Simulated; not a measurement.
# Cubic BN: infrared lines

BN in the cubic space group F4̄3m, with a = 3.580 Å. Zone-centre modes computed with LDA by linear response, at the computed lattice constants. Each line is drawn with a width of 12 cm⁻¹, chosen for the plot; the lines are those of transverse modes, and the longitudinal ones of polar modes lie higher.

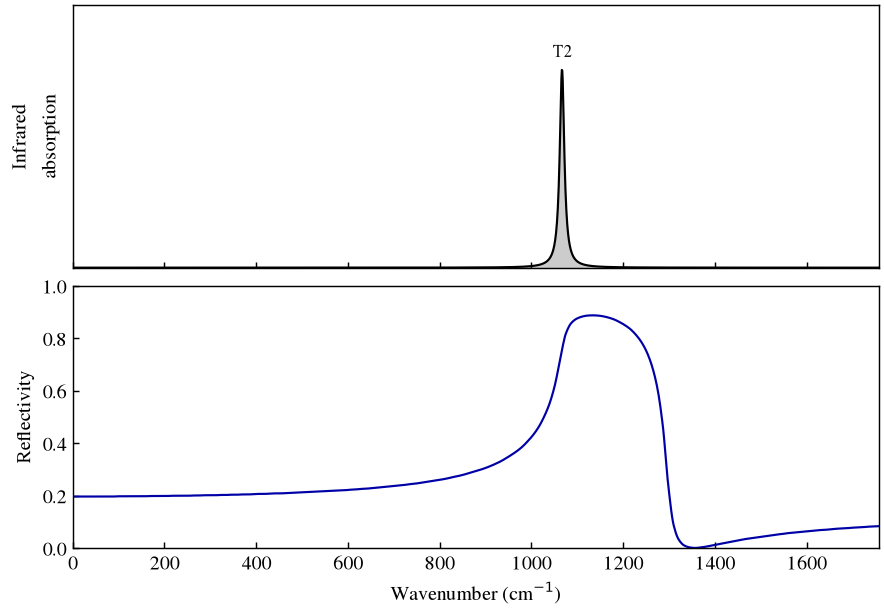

With two atoms in the primitive cell there are 3 optical modes. The two transverse ones lie at 1066.7 cm⁻¹; the longitudinal one is lifted by its electric field. The vibrations raise the dielectric constant from 4.57 (electrons alone) to 6.74. By the Lyddane–Sachs–Teller relation the longitudinal partner of the single infrared mode then lies at 1296 cm⁻¹. More than 80 % of the light is reflected from about 1075 to 1235 cm⁻¹: the reststrahlen band. The reflectivity treats each mode as an oscillator whose damping is assumed to be 2 % of its frequency.

Run time: 8.6 s on 4 threads of AMD EPYC (Zen 3), shared host (DFPT phonons, LDA, BN, 2 atoms, k-mesh 12×12×12, cutoff 420 eV).
